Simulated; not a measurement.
# Counting the atoms in a cell of Bi₂Pt

Insizwaite (Bi₂Pt) (space group Pa3̄, No. 205), with a = 6.671 Å. This is the relaxed structure, by LDA.

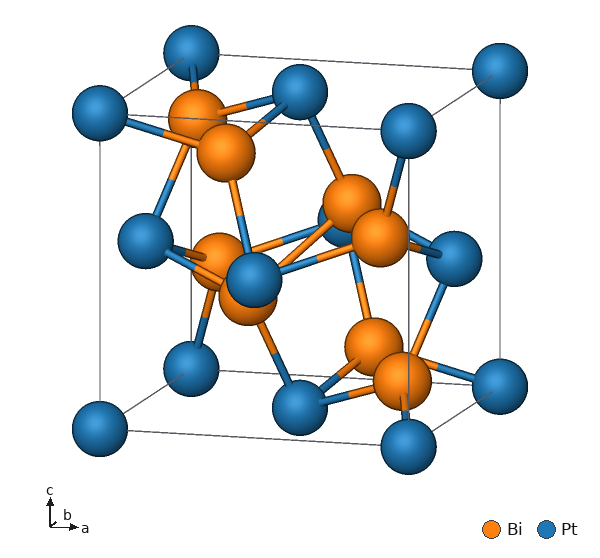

The picture shows more atoms than one cell owns: a corner is shared by eight cells, an edge by four and a face by two. That gives:

```
element        place  drawn  share of each  atoms
     Bi       inside      8              1      8
     Pt  at a corner      8            1/8      1
     Pt    on a face      6            1/2      3
```

So the cell holds 8 Bi and 4 Pt, which is four formula units of Bi₂Pt.

Its volume is 296.84 Å³ and the atoms in it weigh 2452.18 u, so the density is 2452.18 × 1.6605 / 296.84 = 13.72 g/cm³.

The run (cell relaxation, LDA, Bi2Pt, 12 atoms, k-mesh 6×6×6, cutoff 420 eV) took 71 s on 4 threads of Arm Neoverse V1, shared host.
